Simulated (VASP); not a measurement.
# Where the states of PtTe lie

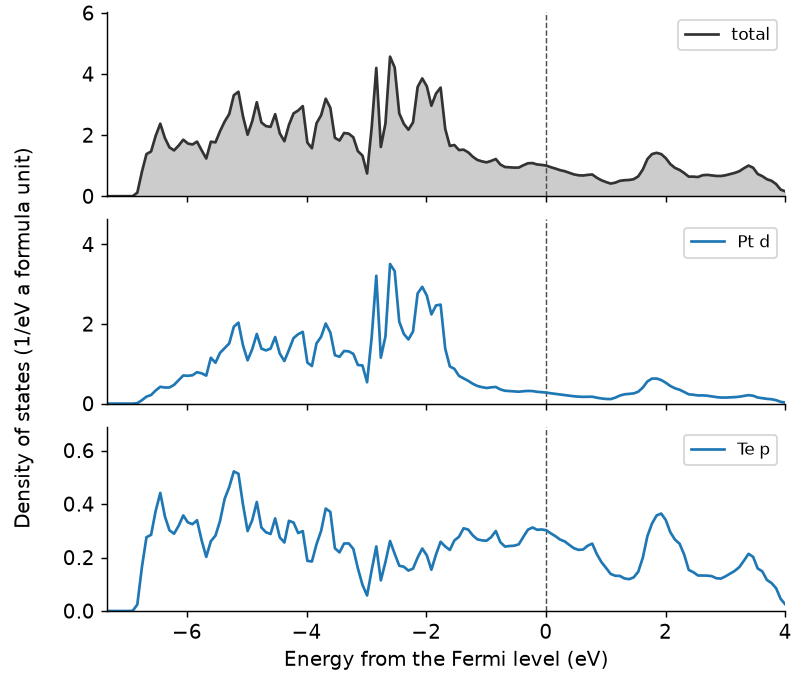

PtTe in the trigonal space group R3̄m, with a = 3.973 Å and c = 20.261 Å. Calculated in VASP with the r²SCAN+rVV10 functional (9 × 9 × 9 k-points). Zero is the Fermi level.

The density of states at the Fermi level is 1.0 per eV and formula unit. By $\gamma = \pi^2 k_B^2 N(E_F)/3$ this means an electronic heat capacity of 2.4 mJ/(mol K²) times the temperature, before electron–phonon coupling raises it. From about −6.8 eV up to zero the filled states follow one another without a break and hold 14 electrons a formula unit; taken together they are mostly Pt d (about 55 %), then Te p (15 %). Of the uppermost eV alone Pt d makes up only about 30 %. The run's other 2 electrons a formula unit lie deeper. The curves by orbital and the shares of the total count only what lies inside spheres round the atoms; the rest lies between them. The run leaves out spin–orbit coupling, which for Pt and Te splits and shifts bands noticeably.

The run (VASP, SCF and DOS, r2SCAN+rVV10, TePt, 4 atoms, k-mesh 9×9×9, cutoff 400 eV) took 2.7 min on 4 MPI ranks of Intel Xeon Platinum 8375C at 2.90GHz (Ice Lake), shared host.
